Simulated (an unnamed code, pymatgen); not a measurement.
# Which functional reproduces the cell of La4Sb3?

The experiment: a structure determination of La4Sb3 (Acta Crystallographica B (24,1968-38,1982) 36 221 1980; from the Crystallography Open Database) gives coordinates of symmetry I-43d and, in the standard setting, a = 9.6490 Å; the temperature isn't stated. Of 1 other database entry left by a screen for date, conditions and known doubts (one for each paper, copies merged, outliers from papers on other subjects dropped), 1 agrees within 0.3 % on the edges; its volume differs by -0.6 %. The calculations give a static lattice, without the thermal and zero-point expansion that the measured cell holds, so a cell somewhat smaller than measured can be the better one. How near does each level of theory come, and at what cost?

Main program and level: unnamed code; plane-wave DFT, scalar-relativistic, without spin-orbit coupling; levels PBEsol, r2SCAN, LDA, PBEsol-D3(BJ) and r2SCAN+rVV10, program as each step says.

### 1. Set-up

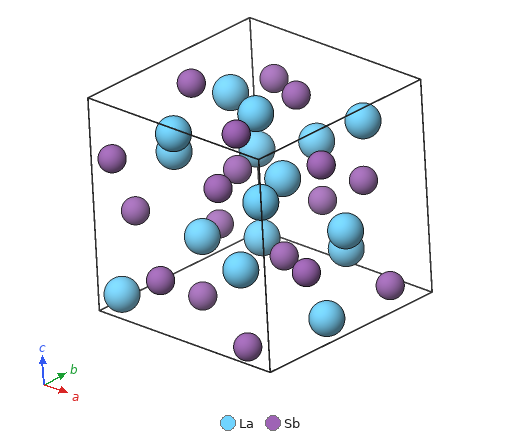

The starting structure, seen from a free direction (lanthanum blue, antimony purple). This picture shows the conventional cell, with its axes. Some periodic images of atoms are drawn too.

### 2. PBEsol, the base run

PBEsol is the base level; it sets the cell against which the other runs are read. The cutoff is 420 eV.

Contents of input.yaml:

```yaml
crystal:
  lattice:
    - [-4.8245, 4.8245, 4.8245]
    - [4.8245, -4.8245, 4.8245]
    - [4.8245, 4.8245, -4.8245]
  atoms:
    - { symbol: La, position: [0.14126, 0.14126, 0.14126] }
    - { symbol: La, position: [0.85874, 0.5, 0.0] }
    - { symbol: La, position: [0.5, 0.0, 0.35874] }
    - { symbol: La, position: [0.0, 0.85874, 0.5] }
    - { symbol: La, position: [0.35874, 0.5, 0.0] }
    - { symbol: La, position: [0.64126, 0.64126, 0.64126] }
    - { symbol: La, position: [0.0, 0.35874, 0.5] }
    - { symbol: La, position: [0.5, 0.0, 0.85874] }
    - { symbol: Sb, position: [0.25, 0.625, 0.375] }
    - { symbol: Sb, position: [0.375, 0.25, 0.625] }
    - { symbol: Sb, position: [0.75, 0.875, 0.125] }
    - { symbol: Sb, position: [0.125, 0.75, 0.875] }
    - { symbol: Sb, position: [0.625, 0.375, 0.25] }
    - { symbol: Sb, position: [0.875, 0.125, 0.75] }
kpoints:
  mp_grid: { grid: [5, 5, 5] }
scf:
  occupations: { method: fermi_dirac, width: 0.05 }
hamiltonian:
  xc: pbesol
  pseudopotentials: { kind: paw, paw: { folder: soft_1 }, xc_functional: pbe }
relax:
  f_tol: 0.01
  max_steps: 60
  cell: { stress_tol: 0.02 }
output:
  forces: true
  stress: true
```

Started as:

```bash
$ dft run input.yaml --threads 4 --pin off --max-ram 8192MiB --backend cpu --events-out ev --progress --plain --runs-dir out
```

Numbers of over 12 decimals in the logs are rounded to 6 here.

Log:

```text
Engine: dft, x86_64-unknown-linux-gnu
Pseudopotentials: kind: paw
Pseudopotential: La, paw, valence charge 11, recommended cutoff 420 eV (normal), soft_1/La.paw
Pseudopotential: Sb, paw, valence charge 15, recommended cutoff 420 eV (normal), soft_1/Sb.paw
Functional definition: PBEsol
  exchange = pbesol_x
  correlation = pbesol_c
Crystal: 14 atoms, lattice volume = 449.176 Å³
Basis set: ecut = 420 eV, 8685 PW (Γ), exchange–correlation on 120×120×120 points (8 copies of the dense FFT grid, shifted against one another)
Bands: 107, of which v1, the nominal top of the filled ones, is band 89 counted from 1 (88 counted from 0)
Symmetry: 24 space group operations
Space group: I-43d (ITA 220), of the structure as read, at distance tolerance 7.7e-5 Å
k-points: 10 of 125 (time reversal used)
Non-local potential: La, projectors of the file, l = 0: 3, l = 1: 2, l = 2: 2, l = 3: 3
Non-local potential: Sb, projectors of the file, l = 0: 2, l = 1: 2, l = 2: 2, l = 3: 1
PAW form: soft (Blöchl's): semilocal exchange-correlation on the pseudo side does not see the compensation charge
PAW frozen core: La, regenerated for the run's functional, and the local potential with it (the file was generated under x = pbe(κ = 0.804, μ = 0.219515), c = pbe(β = 0.066725))
PAW frozen core: Sb, regenerated for the run's functional, and the local potential with it (the file was generated under x = pbe(κ = 0.804, μ = 0.219515), c = pbe(β = 0.066725))
PAW one-centre angular grid: La, 590 points (default); XC on 64 Gauss nodes
PAW one-centre angular grid: Sb, 590 points (default); XC on 64 Gauss nodes
Initial density: superposition of atomic densities (chi_scale 0.1, normalization cell, long waves kept (reshape's long-wave potential 0.00 eV rms))
Initial wavefunctions: pseudopotential atomic-orbital guess
Functional: x = pbesol(κ = 0.804, μ = 0.123457), c = pbesol(β = 0.046)
SCF iter   1: F=—  HF=-87760.835940 eV  |F-HF|=—  |Δ(HF+E_count)|=         —  Δρ=3.48e-2  dr2=1.21e1  ethr=3.10e-3  ⟨swp⟩=7.0  Hψ=5103  notcnv=0
preconditioner: auto → Kerker (q_TF=auto, 2.338 Å⁻¹)  [metal: Δε(μ)=0.006 eV  Ē_g=10.427 eV  σ=0.050 eV  W_gap=0.03  n_scr=86 (ndim 8)  ℏωp=17.7 eV  f_vac=0.000  D(μ)=16.09/eV (n_scr^D=134)]
SCF iter   2: F=—  HF=-87757.560645 eV  |F-HF|=—  |Δ(HF+E_count)|=    3.28e0  Δρ=1.78e-2  dr2=2.60e0  ethr=3.10e-3  ⟨swp⟩=5.4  Hψ=2589  notcnv=0
SCF iter   3: F=—  HF=-87756.882139 eV  |F-HF|=—  |Δ(HF+E_count)|=   6.79e-1  Δρ=4.42e-3  dr2=9.72e-2  ethr=1.46e-3  ⟨swp⟩=4.2  Hψ=1748  notcnv=0
SCF iter   4: F=—  HF=-87756.868466 eV  |F-HF|=—  |Δ(HF+E_count)|=   1.37e-2  Δρ=1.11e-3  dr2=8.67e-3  ethr=5.46e-5  ⟨swp⟩=4.0  Hψ=2478  notcnv=0
SCF iter   5: F=—  HF=-87756.867436 eV  |F-HF|=—  |Δ(HF+E_count)|=   1.03e-3  Δρ=2.80e-4  dr2=7.02e-4  ethr=4.87e-6  ⟨swp⟩=2.5  Hψ=1876  notcnv=0
SCF iter   6: F=—  HF=-87756.867359 eV  |F-HF|=—  |Δ(HF+E_count)|=   7.65e-5  Δρ=8.57e-5  dr2=4.50e-5  ethr=3.94e-7  ⟨swp⟩=2.4  Hψ=2009  notcnv=0
SCF iter   7: F=—  HF=-87756.867627 eV  |F-HF|=—  |Δ(HF+E_count)|=   2.67e-4  Δρ=2.62e-5  dr2=5.03e-6  ethr=2.53e-8  ⟨swp⟩=2.3  Hψ=1935  notcnv=0
SCF iter   8: F=—  HF=-87756.867626 eV  |F-HF|=—  |Δ(HF+E_count)|=   5.21e-7  Δρ=6.35e-6  dr2=2.15e-7  ethr=2.83e-9  ⟨swp⟩=2.0  Hψ=1456  notcnv=0
SCF iter   9: F=-87756.867626 eV  HF=-87756.867626 eV  |F-HF|=1.64e-9  |Δ(HF+E_count)|=   4.43e-8  Δρ=1.30e-6  dr2=8.49e-9  ethr=5.62e-11  ⟨swp⟩=5.0  Hψ=3956  notcnv=0
SCF 1 converged in 9 iterations: F = -87756.867626 eV  dr2 = 8.49e-9
  greatest PAW one-centre occupation: 0.996 electrons in one spin orbital (limit 2), on the Sb atom at site 9 (counted from 0), in its partial waves of l = 2
relax step   1: F+E_penalty+E_count = -87756.86762594 eV  Δ(F+E_penalty+E_count) = +0.000e0 eV  max|allowed force component| = 1.342e-2 eV/Å  Δτ_max = 0.0000 Å  P = -1.422 GPa  Ω = 449.176 Å³  (9 SCF iters, dr2 threshold 1.00e-7 eV, accepted)
[...]
relax step   2: F+E_penalty+E_count = -87756.87745428 eV  Δ(F+E_penalty+E_count) = -9.828e-3 eV  max|allowed force component| = 5.691e-2 eV/Å  Δτ_max = 0.0037 Å  P = +1.425 GPa  Ω = 428.839 Å³  energy of the carried Pulay correction = +1.070e-3 eV  (6 SCF iters, dr2 threshold 1.40e-6 eV, accepted)
[...]
relax step   3: F+E_penalty+E_count = -87756.92045911 eV  Δ(F+E_penalty+E_count) = -4.300e-2 eV  max|allowed force component| = 7.445e-3 eV/Å  Δτ_max = 0.0079 Å  P = -0.046 GPa  Ω = 438.360 Å³  energy of the carried Pulay correction = +5.630e-4 eV  (5 SCF iters, dr2 threshold 1.40e-6 eV, accepted)
[...]
relax step   4: F+E_penalty+E_count = -87756.92067904 eV  Δ(F+E_penalty+E_count) = -2.199e-4 eV  max|allowed force component| = 2.032e-3 eV/Å  Δτ_max = 0.0022 Å  P = -0.004 GPa  Ω = 437.982 Å³  energy of the carried Pulay correction = +5.829e-4 eV  (6 SCF iters, dr2 threshold 5.40e-9 eV, accepted)
[...]
relax step   5: F+E_penalty+E_count = -87756.92012808 eV  Δ(F+E_penalty+E_count) = +5.510e-4 eV  max|allowed force component| = 2.046e-3 eV/Å  Δτ_max = 0.0000 Å  P = -0.005 GPa  Ω = 437.982 Å³  stress off target by 4.80e-3 GPa  SCF on the basis re-selected at this cell (its energy is not comparable with the rows above)  (6 SCF iters)
basis re-selected at this cell: Δ(F+E_penalty+E_count) = +5.510e-4 eV, ΔP = -0.000 GPa vs the last step (what re-selecting the basis moved, of the pressure what is left beyond the Pulay correction that the steps carried, after the strain that the cell walked since its last selection, with what the two solves' SCF thresholds leave and, on support functions, any second-order correction that the steps lacked; it is no m [...]
SCF converged after 6 iterations
Free energy (F): -87756.920128 eV
Harris-Foulkes:  -87756.920128 eV  (|F-HF|=1.46e-11)
Internal energy: -87756.796773 eV  (E = F + TS)
E sigma→0 (E₀):  -87756.858451 eV
Entropy (-TS):   -0.123355 eV (-8.811 meV/atom)
Fermi energy:    11.695121 eV
--- Per-component energies (eV) ---
  E_band       = -1128.089290
  E_kinetic    = 2482.419674
  E_local      = -12087.699621  (includes V_loc(G=0)·N_el)
  E_nonlocal   = 3070.858445
  E_hartree    = 4943.743484
  E_xc         = -1726.933299
  E_vxc        = -1707.246229  (∫ρ·V_xc dr)
  E_paw        = -69457.307464  (= ΣΔE_a)
  E_vpaw       = -2773.909294  (= ΣTr[D̂ρ^β])
  E_aug_tail   = 0.000806  (compensation charges beyond the density's cutoff)
  E_ewald      = -14985.222218
  E_core_change = 3.343420  (= ΣΔE_core)
  E_smearing   = -0.123355  (= −TS)
  E_closure    = -0.000000  (closes the sum)
  Σ components = -87756.920128   (vs F -87756.920128, Δ=0.00e0)
--- Forces (eV/Å), atoms counted from 1 ---
  atom   1  La     0.00204599     0.00204599     0.00204599
  atom   2  La     0.00204599    -0.00204599    -0.00204599
  atom   3  La    -0.00204599    -0.00204599     0.00204599
  atom   4  La    -0.00204599     0.00204599    -0.00204599
  atom   5  La     0.00204599    -0.00204599    -0.00204599
  atom   6  La     0.00204599     0.00204599     0.00204599
  atom   7  La    -0.00204599     0.00204599    -0.00204599
  atom   8  La    -0.00204599    -0.00204599     0.00204599
  atom   9  Sb     0.00000000     0.00000000     0.00000000
  atom  10  Sb    -0.00000000     0.00000000    -0.00000000
  atom  11  Sb     0.00000000    -0.00000000     0.00000000
  atom  12  Sb    -0.00000000    -0.00000000    -0.00000000
  atom  13  Sb    -0.00000000     0.00000000    -0.00000000
  atom  14  Sb    -0.00000000     0.00000000    -0.00000000
  max |Σ_I F_I| component: 3.56e-17 eV/Å
--- Stress (GPa, compression-positive) ---
       -0.004800      -0.000000       0.000000
        0.000000      -0.004800       0.000000
        0.000000       0.000000      -0.004800
  P = ⅓ Tr σ = -0.0048 GPa (-0.048 kbar)
--- Relaxed structure (4 steps of the walk, 4 accepted, 1 SCFs on fresh bases) ---
  F+E_penalty+E_count = -87756.92012808 eV   max|allowed force component| = 2.046e-3 eV/Å   (the final SCF, on the basis selected at the relaxed cell)
  cell:  # Å, volume = 437.9818 Å³
    - [-4.784083, 4.784083, 4.784083]
    - [4.784083, -4.784083, 4.784083]
    - [4.784083, 4.784083, -4.784083]
  atoms:
    - { symbol: La, position: [0.142901, 0.142901, 0.142901] }
    - { symbol: La, position: [0.857099, 0.500000, 0.0] }
    - { symbol: La, position: [0.5, 0.0, 0.357099] }
    - { symbol: La, position: [0.0, 0.857099, 0.500000] }
    - { symbol: La, position: [0.357099, 0.5, 0.0] }
    - { symbol: La, position: [0.642901, 0.642901, 0.642901] }
    - { symbol: La, position: [0.0, 0.357099, 0.5] }
    - { symbol: La, position: [0.500000, 0.0, 0.857099] }
    - { symbol: Sb, position: [0.250000, 0.625, 0.375] }
    - { symbol: Sb, position: [0.375000, 0.25, 0.625] }
    - { symbol: Sb, position: [0.75, 0.875, 0.125000] }
    - { symbol: Sb, position: [0.125000, 0.75, 0.875] }
    - { symbol: Sb, position: [0.625, 0.375, 0.250000] }
    - { symbol: Sb, position: [0.875, 0.125000, 0.75] }
```

Wall time 55 s (4 threads of Intel Xeon Platinum 8375C at 2.90GHz (Ice Lake), shared host); peak memory 1.5 GiB.

The PAW files were generated with PBE; the program regenerates their frozen core and local potential for this functional.

Relaxation path:

```csv
step,energy less that of the first step (eV),largest force component (eV/Å),pressure (GPa),volume (Å³)
1,0.0000,0.0134,-1.42,449.18
2,-0.0098,0.0569,1.43,428.84
3,-0.0528,0.0074,-0.05,438.36
4,-0.0531,0.0020,0.00,437.98
5*,-0.0525,0.0020,0.00,437.98
```

Relaxation steps marked * repeat the geometry before them on a plane-wave basis chosen anew for their cell, so energy and pressure can jump there.

The run keeps the 24 symmetry operations that it works with, so distortions that break them were not tested.

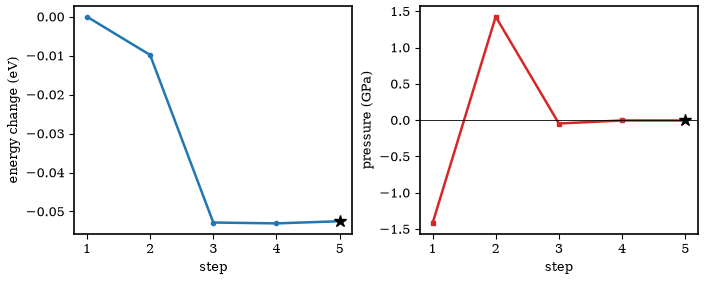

Energy and pressure along the relaxation. Stars mark steps on a basis chosen anew.

| conventional cell, symmetrised | before | after | change |
| --- | --- | --- | --- |
| a (Å) | 9.649 | 9.568 | -0.8 % |
| b (Å) | 9.649 | 9.568 | -0.8 % |
| c (Å) | 9.649 | 9.568 | -0.8 % |
| volume (Å³/atom) | 32.08 | 31.28 | -2.5 % |

The atoms that moved most (Å, as changes of fractional coordinates times the final cell):

```csv
atom,dx,dy,dz,length
La2,0.008,-0.008,-0.008,0.014
La4,-0.008,0.008,-0.008,0.014
La8,-0.008,-0.008,0.008,0.014
La1,0.008,0.008,0.008,0.014
La3,-0.008,-0.008,0.008,0.014
La5,0.008,-0.008,-0.008,0.014
La7,-0.008,0.008,-0.008,0.014
La6,0.008,0.008,0.008,0.014
```

The relaxed structure:

```cif
data_structure
_symmetry_space_group_name_H-M 'P 1'
_symmetry_Int_Tables_number 1
_cell_length_a 8.2863
_cell_length_b 8.2863
_cell_length_c 8.2863
_cell_angle_alpha 109.471
_cell_angle_beta 109.471
_cell_angle_gamma 109.471
_cell_volume 437.98
loop_
_atom_site_label
_atom_site_type_symbol
_atom_site_fract_x
_atom_site_fract_y
_atom_site_fract_z
_atom_site_occupancy
La1 La 0.14290 0.14290 0.14290 1
La2 La 0.85710 0.50000 0.00000 1
La3 La 0.50000 0.00000 0.35710 1
La4 La 0.00000 0.85710 0.50000 1
La5 La 0.35710 0.50000 0.00000 1
La6 La 0.64290 0.64290 0.64290 1
La7 La 0.00000 0.35710 0.50000 1
La8 La 0.50000 0.00000 0.85710 1
Sb9 Sb 0.25000 0.62500 0.37500 1
Sb10 Sb 0.37500 0.25000 0.62500 1
Sb11 Sb 0.75000 0.87500 0.12500 1
Sb12 Sb 0.12500 0.75000 0.87500 1
Sb13 Sb 0.62500 0.37500 0.25000 1
Sb14 Sb 0.87500 0.12500 0.75000 1
```

Conventional cell: a = 9.5682 Å (-0.84 %); volume 31.284 Å³ an atom.

PBEsol: volume error -2.5 %.

### 3. r2SCAN

The meta-GGA r2SCAN adds the kinetic-energy density and is more flexible than a GGA; it wants a higher cutoff. The cutoff is 500 eV.

input.yaml: that of step 2 with these lines changed.

```diff
@@ -25,4 +25,4 @@
 hamiltonian:
-  xc: pbesol
-  pseudopotentials: { kind: paw, paw: { folder: soft_1 }, xc_functional: pbe }
+  xc: r2scan
+  pseudopotentials: { kind: paw, paw: { folder: soft_1 } }
 relax:
```

Log:

```text
[...]
Crystal: 14 atoms, lattice volume = 449.176 Å³
Basis set: ecut = 500 eV, 11393 PW (Γ), exchange–correlation on 256×256×256 points (64 copies of the dense FFT grid, shifted against one another)
Bands: 107, of which v1, the nominal top of the filled ones, is band 89 counted from 1 (88 counted from 0)
Symmetry: 24 space group operations
[...]
- { symbol: La, position: [0.640887, 0.640887, 0.640887] }
    - { symbol: La, position: [0.0, 0.359113, 0.500000] }
    - { symbol: La, position: [0.5, 0.0, 0.859113] }
    - { symbol: Sb, position: [0.250000, 0.625, 0.375] }
    - { symbol: Sb, position: [0.375000, 0.25, 0.625] }
    - { symbol: Sb, position: [0.75, 0.875, 0.125000] }
    - { symbol: Sb, position: [0.125000, 0.75, 0.875] }
    - { symbol: Sb, position: [0.625, 0.375, 0.250000] }
    - { symbol: Sb, position: [0.875, 0.125000, 0.75] }
[key lines of the parts left out:]
SCF converged after 6 iterations
Free energy (F): -89132.871927 eV
Fermi energy:    11.395895 eV
P = ⅓ Tr σ = 0.0011 GPa (0.011 kbar)
```

Elapsed: 1.7 min, on 4 threads; peak memory 2.5 GiB; 6.7 min of CPU time.

The PAW files were generated with PBE; the program regenerates their frozen core for this functional.

Conventional cell: a = 9.7246 Å (+0.78 %); volume 32.844 Å³ an atom.

r2SCAN: volume error +2.4 %, against -2.5 % for PBEsol; the edges move by 1.64 % at most.

### 4. LDA

The local density approximation comes next; it usually gives cells that are too small.

input.yaml: that of step 3 with these lines changed.

```diff
@@ -25,4 +25,4 @@
 hamiltonian:
-  xc: r2scan
-  pseudopotentials: { kind: paw, paw: { folder: soft_1 } }
+  xc: lda
+  pseudopotentials: { kind: paw, paw: { folder: soft_1 }, xc_functional: pbe }
 relax:
```

Log:

```text
[...]
Crystal: 14 atoms, lattice volume = 449.176 Å³
Basis set: ecut = 420 eV, 8685 PW (Γ)
Bands: 107, of which v1, the nominal top of the filled ones, is band 89 counted from 1 (88 counted from 0)
Symmetry: 24 space group operations
[...]
k-points: 10 of 125 (time reversal used)
[...]
- { symbol: La, position: [0.643795, 0.643795, 0.643795] }
    - { symbol: La, position: [0.0, 0.356205, 0.500000] }
    - { symbol: La, position: [0.5, 0.0, 0.856205] }
    - { symbol: Sb, position: [0.250000, 0.625, 0.375] }
    - { symbol: Sb, position: [0.375000, 0.25, 0.625] }
    - { symbol: Sb, position: [0.75, 0.875, 0.125000] }
    - { symbol: Sb, position: [0.125000, 0.75, 0.875] }
    - { symbol: Sb, position: [0.625, 0.375, 0.250000] }
    - { symbol: Sb, position: [0.875, 0.125000, 0.75] }
[key lines of the parts left out:]
SCF converged after 6 iterations
Free energy (F): -86642.050790 eV
Fermi energy:    11.901114 eV
P = ⅓ Tr σ = 0.0011 GPa (0.011 kbar)
```

It took 63 s on 4 threads; peak memory 1.5 GiB.

Conventional cell: a = 9.4887 Å (-1.66 %); volume 30.512 Å³ an atom.

LDA: volume error -4.9 %, against -2.5 % for PBEsol; the edges move by 0.83 % at most.

[end of part 1 of 2]

[Logs are printed without paths, hosts, clocks, repeated set-up lines and the standing remarks that a program may print on its own settings, such as how far it seeks lower states.]

[Hosts, paths, dates, database ids (printed as entryN), source tags and the programs' standing remarks are cut or masked in the printed files.]

[Quantum ESPRESSO's closing line is left out.]
